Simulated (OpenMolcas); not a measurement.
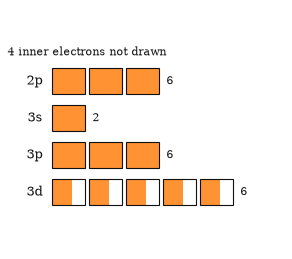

Fig. 1: The outer shells of the leading configuration of the lowest level: a box for each of the 2l + 1 orbitals, shaded by the share of the shell that is filled, with the electron count at the right.

# Multiconfigurational calculation for Ni⁴⁺ (part 1 of 2)

- system: Ni⁴⁺, among 5 point charges of −0.5 e at 1.78 Å, trigonal bipyramid (D3h), axial distortion 1.17, whose field is part of the energies.
- method: state-averaged CASSCF, active space 6 electrons in the shell 3d, basis ANO-RCC-VDZP, DKH2 scalar Hamiltonian, spin-orbit coupling by RASSI with atomic mean-field integrals (OpenMolcas)

Input file:
```
&GATEWAY
Coord
1

Ni 0.0 0.0 0.0
Basis=ANO-RCC-VDZP
Group=NoSym
NoMove
AngMom=0.0 0.0 0.0
AMFI
XField
5 Angstrom 0
1.780000 0.000000 0.000000 -0.500000
-0.890000 1.541525 0.000000 -0.500000
-0.890000 -1.541525 0.000000 -0.500000
0.000000 0.000000 2.082600 -0.500000
0.000000 0.000000 -2.082600 -0.500000
&SEWARD
&RASSCF
FileOrb=start.orb
Symmetry=1
Spin=5
nActEl=6 0 0
Inactive=9
Ras2=5
CIRoot=5 5 1
SDav=5
CIMx=300
Iter=120 100
PrWF=0.3
OrbListing=Nothing
MaxOrb=0
>>> COPY $Project.JobIph JOB001
&RASSCF
FileOrb=start.orb
Symmetry=1
Spin=3
nActEl=6 0 0
Inactive=9
Ras2=5
CIRoot=45 45 1
SDav=45
CIMx=300
Iter=120 100
PrWF=0.3
OrbListing=Nothing
MaxOrb=0
>>> COPY $Project.JobIph JOB002
&RASSCF
FileOrb=start.orb
Symmetry=1
Spin=1
nActEl=6 0 0
Inactive=9
Ras2=5
CIRoot=50 50 1
SDav=50
CIMx=300
Iter=120 100
PrWF=0.3
OrbListing=Nothing
MaxOrb=0
>>> COPY $Project.JobIph JOB003
&RASSI
NrOfJobIphs=3 5 45 50
1 2 3 4 5
1 2 3 4 5 6 7 8 9 10 11 12 13 14 15 16 17 18 19 20 21 22 23 24 25 26 27
28 29 30 31 32 33 34 35 36 37 38 39 40 41 42 43 44 45
1 2 3 4 5 6 7 8 9 10 11 12 13 14 15 16 17 18 19 20 21 22 23 24 25 26 27
28 29 30 31 32 33 34 35 36 37 38 39 40 41 42 43 44 45 46 47 48 49 50
IphNames
JOB001
JOB002
JOB003
EJob
SpinOrbit
DIPRint=1.0
SOCoupling=1000.0
Subsets=2
Property=9
'ANGMOM' 1 'ANGMOM' 2 'ANGMOM' 3 'MLTPL  1' 1 'MLTPL  1' 2 'MLTPL  1' 3
'AMFI' 1 'AMFI' 2 'AMFI' 3
SOProperty=3
'ANGMOM' 1 'ANGMOM' 2 'ANGMOM' 3
```

The file start.orb holds starting orbitals from an earlier step. A driver script formed the levels outside the program, from RASSI's spin-orbit matrix and the active-space energies, averaged over the components of each term or state.

Hardware: 1 thread of Arm Neoverse V1, 24 GiB of memory available, shared host.

Launched with:
```bash
OMP_NUM_THREADS=1 MOLCAS_MEM=1689 MOLCAS_PROJECT=a pymolcas a.inp > a.log  # once for each step of the input, in one work folder
```

Output (extracts):
```
--- SEWARD ---
Basis set label: NI.ANO-RCC...5S4P2D1F.

      Electronic valence basis set:
      ------------------
      Associated Effective Charge  28.000000 au
      Associated Actual Charge     28.000000 au
      Nuclear Model: Point charge

      Shell  nPrim  nBasis  Cartesian Spherical Contaminant
         s      21       5        X
         p      15       4        X
         d      10       2                 X
         f       6       1                 X
                  Relativistic Douglas-Kroll-Hess integrals:
                    - DKH order of Hamiltonian: 2
                    - DKH order of Properties : 0
                  Atomic mean-field integrals
--- RASSCF ---
Wave function specifications:
      -----------------------------

      Number of closed shell electrons          18
      Number of electrons in active shells       6
      Max number of holes in RAS1 space          0
      Max nr of electrons in RAS3 space          0
      Number of inactive orbitals                9
      Number of active orbitals                  5
      Number of secondary orbitals              20
      Spin quantum number                      2.0
      State symmetry                             1
Orbital specifications:
      -----------------------

      Symmetry species                           1
                                                 a
      Frozen orbitals                            0
      Inactive orbitals                          9
      Active orbitals                            5
      RAS1 orbitals                              0
      RAS2 orbitals                              5
      RAS3 orbitals                              0
      Secondary orbitals                        20
      Deleted orbitals                           0
      Number of basis functions                 34
      Number of CSFs                             5
      Number of root(s) required                 5
      Iter CI   SX   CI       RASSCF       Energy    max ROT     max BLB   max BLB  Level Ln srch  Step   QN
          iter iter root      energy       change     param      element    value   shift minimum  type update
 Nr of preliminary CI iterations:   1
      Total energies have been shifted. Add                -1000.00 au
        1   1    6    0  -516.90556215    0.00E+00  -2.06E-01*  12  25 1  8.55E-01*  0.00   0.00    SX    NO
        2   1    6    0  -517.75520768   -8.50E-01* -3.60E-02    9  22 1  4.08E-01*  0.00   0.00    SX    NO
        3   1    6    0  -517.79127105   -3.61E-02* -3.17E-02    8  21 1 -9.71E-02*  0.00   0.00    SX    NO
        4   1    6    0  -517.79850383   -7.23E-03* -1.70E-02    9  22 1  7.32E-02*  0.00   0.00    SX    NO
        5   1    6    0  -517.80069672   -2.19E-03* -6.24E-03    8  21 1 -4.04E-02*  0.00   0.63    QN   YES
        6   1    4    0  -517.80189107   -1.19E-03*  2.74E-04   11  24 1  1.09E-03*  0.00   1.04    QN   YES
        7   1    3    0  -517.80189273   -1.66E-06* -3.85E-06    9  22 1  5.33E-05   0.00   1.00    QN   YES
        8   1    3    0  -517.80189273   -1.17E-09   5.39E-07    9  22 1  6.51E-06   0.00   1.14    QN   YES
      Convergence after  8 iterations
        9   1    3    0  -517.80189273   -2.09E-11   5.39E-07    7  14 1  9.40E-08   0.00   1.14    QN   YES
      Natural orbitals and occupation numbers for root  1
      sym 1:   1.000000   2.000000   1.000000   1.000000   1.000000
      Natural orbitals and occupation numbers for root  2
      sym 1:   1.000000   2.000000   1.000000   1.000000   1.000000
      Natural orbitals and occupation numbers for root  3
      sym 1:   1.000000   1.000000   2.000000   1.000000   1.000000
::    RASSCF root number  1 Total energy:  -1517.80340709
::    RASSCF root number  2 Total energy:  -1517.80340709
::    RASSCF root number  3 Total energy:  -1517.80110442
::    RASSCF root number  4 Total energy:  -1517.80077252
::    RASSCF root number  5 Total energy:  -1517.80077252
--- RASSCF ---
Wave function specifications:
      -----------------------------

      Number of closed shell electrons          18
      Number of electrons in active shells       6
      Max number of holes in RAS1 space          0
      Max nr of electrons in RAS3 space          0
      Number of inactive orbitals                9
      Number of active orbitals                  5
      Number of secondary orbitals              20
      Spin quantum number                      1.0
      State symmetry                             1
Orbital specifications:
      -----------------------

      Symmetry species                           1
                                                 a
      Frozen orbitals                            0
      Inactive orbitals                          9
      Active orbitals                            5
      RAS1 orbitals                              0
      RAS2 orbitals                              5
      RAS3 orbitals                              0
      Secondary orbitals                        20
      Deleted orbitals                           0
      Number of basis functions                 34
      Number of CSFs                            45
      Number of root(s) required                45
      Iter CI   SX   CI       RASSCF       Energy    max ROT     max BLB   max BLB  Level Ln srch  Step   QN
          iter iter root      energy       change     param      element    value   shift minimum  type update
 Nr of preliminary CI iterations:   1
      Total energies have been shifted. Add                -1000.00 au
        1   1    6    0  -517.59830834    0.00E+00  -8.88E-03   10  23 1 -2.38E-02*  0.00   0.00    SX    NO
        2   1    5    0  -517.59894232   -6.34E-04* -3.55E-03    8  20 1 -1.88E-02*  0.00   0.00    SX    NO
        3   1    5    0  -517.59905903   -1.17E-04* -2.31E-03    8  20 1  8.84E-03*  0.00   0.00    SX    NO
        4   1    5    0  -517.59909798   -3.89E-05* -1.35E-03    8  20 1 -5.52E-03*  0.00   0.00    SX    NO
        5   1    5    0  -517.59911170   -1.37E-05* -5.02E-04    8  20 1  3.24E-03*  0.00   0.63    QN   YES
        6   1    3    0  -517.59911912   -7.42E-06*  1.03E-06   10  23 1 -4.15E-06   0.00   1.00    QN   YES
        7   1    2    0  -517.59911912   -2.55E-11  -2.68E-08    7  22 1 -2.35E-07   0.00   1.01    QN   YES
      Convergence after  7 iterations
        8   1    2    0  -517.59911912    1.82E-12  -2.68E-08    7  22 1 -3.40E-08   0.00   1.01    QN   YES
      Natural orbitals and occupation numbers for root  1
      sym 1:   1.500000   1.500000   0.999932   1.000068   1.000000
      Natural orbitals and occupation numbers for root  2
      sym 1:   1.500000   1.500000   1.000068   0.999932   1.000000
      Natural orbitals and occupation numbers for root  3
      sym 1:   0.648194   1.476018   1.476018   1.199885   1.199885
::    RASSCF root number  1 Total energy:  -1517.67096315
::    RASSCF root number  2 Total energy:  -1517.67096315
::    RASSCF root number  3 Total energy:  -1517.67055926
::    RASSCF root number  4 Total energy:  -1517.67015650
::    RASSCF root number  5 Total energy:  -1517.67015650
::    RASSCF root number  6 Total energy:  -1517.66935129
::    RASSCF root number  7 Total energy:  -1517.66935129
::    RASSCF root number  8 Total energy:  -1517.66875150
::    RASSCF root number  9 Total energy:  -1517.66875150
::    RASSCF root number 10 Total energy:  -1517.66873738
::    RASSCF root number 11 Total energy:  -1517.66873638
::    RASSCF root number 12 Total energy:  -1517.65461861
::    RASSCF root number 13 Total energy:  -1517.65461861
::    RASSCF root number 14 Total energy:  -1517.65436351
::    RASSCF root number 15 Total energy:  -1517.65011769
::    RASSCF root number 16 Total energy:  -1517.64989212
::    RASSCF root number 17 Total energy:  -1517.64988981
::    RASSCF root number 18 Total energy:  -1517.64977069
::    RASSCF root number 19 Total energy:  -1517.64977069
::    RASSCF root number 20 Total energy:  -1517.64943557
::    RASSCF root number 21 Total energy:  -1517.64943557
::    RASSCF root number 22 Total energy:  -1517.63589099
::    RASSCF root number 23 Total energy:  -1517.63588896
::    RASSCF root number 24 Total energy:  -1517.63547882
::    RASSCF root number 25 Total energy:  -1517.63547882
::    RASSCF root number 26 Total energy:  -1517.63442043
::    RASSCF root number 27 Total energy:  -1517.63442043
::    RASSCF root number 28 Total energy:  -1517.63410265
::    RASSCF root number 29 Total energy:  -1517.63407656
::    RASSCF root number 30 Total energy:  -1517.63407656
--- RASSCF ---
Wave function specifications:
      -----------------------------

      Number of closed shell electrons          18
      Number of electrons in active shells       6
      Max number of holes in RAS1 space          0
      Max nr of electrons in RAS3 space          0
      Number of inactive orbitals                9
      Number of active orbitals                  5
      Number of secondary orbitals              20
      Spin quantum number                      0.0
      State symmetry                             1
Orbital specifications:
      -----------------------

      Symmetry species                           1
                                                 a
      Frozen orbitals                            0
      Inactive orbitals                          9
      Active orbitals                            5
      RAS1 orbitals                              0
      RAS2 orbitals                              5
      RAS3 orbitals                              0
      Secondary orbitals                        20
      Deleted orbitals                           0
      Number of basis functions                 34
      Number of CSFs                            50
      Number of root(s) required                50
      Iter CI   SX   CI       RASSCF       Energy    max ROT     max BLB   max BLB  Level Ln srch  Step   QN
          iter iter root      energy       change     param      element    value   shift minimum  type update
 Nr of preliminary CI iterations:   1
      Total energies have been shifted. Add                -1000.00 au
        1   1    5    0  -517.49813792    0.00E+00   3.19E-03   13  27 1  8.59E-03*  0.00   0.00    SX    NO
        2   1    5    0  -517.49829646   -1.59E-04*  1.28E-03    9  21 1 -9.42E-03*  0.00   0.00    SX    NO
        3   1    5    0  -517.49832565   -2.92E-05* -8.39E-04    9  21 1  4.44E-03*  0.00   0.00    SX    NO
        4   1    5    0  -517.49833547   -9.82E-06*  4.88E-04    9  21 1 -2.78E-03*  0.00   0.00    SX    NO
        5   1    4    0  -517.49833894   -3.47E-06*  1.83E-04    9  21 1  1.64E-03*  0.00   0.63    QN   YES
        6   1    2    0  -517.49834083   -1.89E-06*  2.52E-07   13  27 1  9.31E-07   0.00   1.00    QN   YES
        7   1    2    0  -517.49834083   -5.68E-12  -1.41E-08    7  22 1 -1.63E-07   0.00   1.01    QN   YES
      Convergence after  7 iterations
        8   1    2    0  -517.49834083    3.18E-12  -1.41E-08    7  22 1 -1.48E-08   0.00   1.01    QN   YES
      Natural orbitals and occupation numbers for root  1
      sym 1:   1.684169   0.536804   1.047311   1.047311   1.684405
      Natural orbitals and occupation numbers for root  2
      sym 1:   1.684405   0.536804   1.047311   1.047311   1.684169
      Natural orbitals and occupation numbers for root  3
      sym 1:   1.500000   1.000000   1.000031   0.999969   1.500000
::    RASSCF root number  1 Total energy:  -1517.60543768
::    RASSCF root number  2 Total energy:  -1517.60543768
::    RASSCF root number  3 Total energy:  -1517.60503934
::    RASSCF root number  4 Total energy:  -1517.60503934
::    RASSCF root number  5 Total energy:  -1517.60440156
::    RASSCF root number  6 Total energy:  -1517.60440037
::    RASSCF root number  7 Total energy:  -1517.60314613
::    RASSCF root number  8 Total energy:  -1517.60314613
::    RASSCF root number  9 Total energy:  -1517.60304666
::    RASSCF root number 10 Total energy:  -1517.60304666
::    RASSCF root number 11 Total energy:  -1517.60231611
::    RASSCF root number 12 Total energy:  -1517.60231611
::    RASSCF root number 13 Total energy:  -1517.60207567
::    RASSCF root number 14 Total energy:  -1517.59441005
::    RASSCF root number 15 Total energy:  -1517.59372770
::    RASSCF root number 16 Total energy:  -1517.59372770
::    RASSCF root number 17 Total energy:  -1517.59316087
::    RASSCF root number 18 Total energy:  -1517.59316087
::    RASSCF root number 19 Total energy:  -1517.59220386
::    RASSCF root number 20 Total energy:  -1517.59220385
::    RASSCF root number 21 Total energy:  -1517.59115770
::    RASSCF root number 22 Total energy:  -1517.59115589
::    RASSCF root number 23 Total energy:  -1517.55831517
::    RASSCF root number 24 Total energy:  -1517.54186358
::    RASSCF root number 25 Total energy:  -1517.54186358
::    RASSCF root number 26 Total energy:  -1517.54143894
::    RASSCF root number 27 Total energy:  -1517.54143894
::    RASSCF root number 28 Total energy:  -1517.53906420
::    RASSCF root number 29 Total energy:  -1517.50090991
::    RASSCF root number 30 Total energy:  -1517.50090810
```

(Continued in part 2.) Outcome of the run: converged.

Run time: the OpenMolcas run behind this took 27 s of wall time on one thread of Arm Neoverse V1. The machine was shared, so the time is rough.
